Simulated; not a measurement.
# CuSiO₃: crystal structure

CuSiO₃ in the orthorhombic space group Pmma; a = 8.719 Å, b = 2.835 Å and c = 4.806 Å. This is the relaxed structure, by PBEsol.

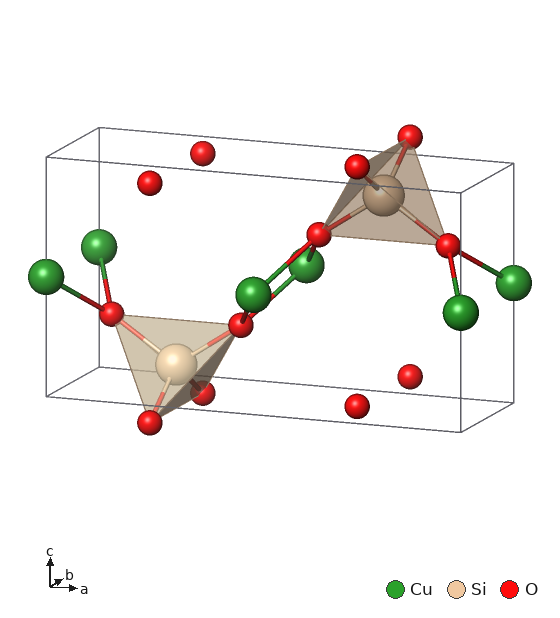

The Si atoms sit inside the shaded polyhedra. The frame is the conventional cell. Atoms beyond the cell are drawn where they complete the neighbours of those inside.

Around each Cu lie four O, in a flat square, 1.91 Å away. Around each Si lie four O, at the corners of a tetrahedron, 1.63–1.66 Å away. The SiO₄ tetrahedra share corners with one another. The bonds drawn link the atoms into layers; none run from one layer to the next.

The conventional cell holds 2 formula units in 118.8 Å³, which makes a density of 3.90 g/cm³.

Cost of the run (cell relaxation, PBEsol, spin-polarised, CuSiO3, 10 atoms, k-mesh 4×12×8, cutoff 420 eV): 13 s of wall time on 1 × NVIDIA GB200 (shared by up to 2 runs) with 16 threads of Arm Neoverse V2, shared host.
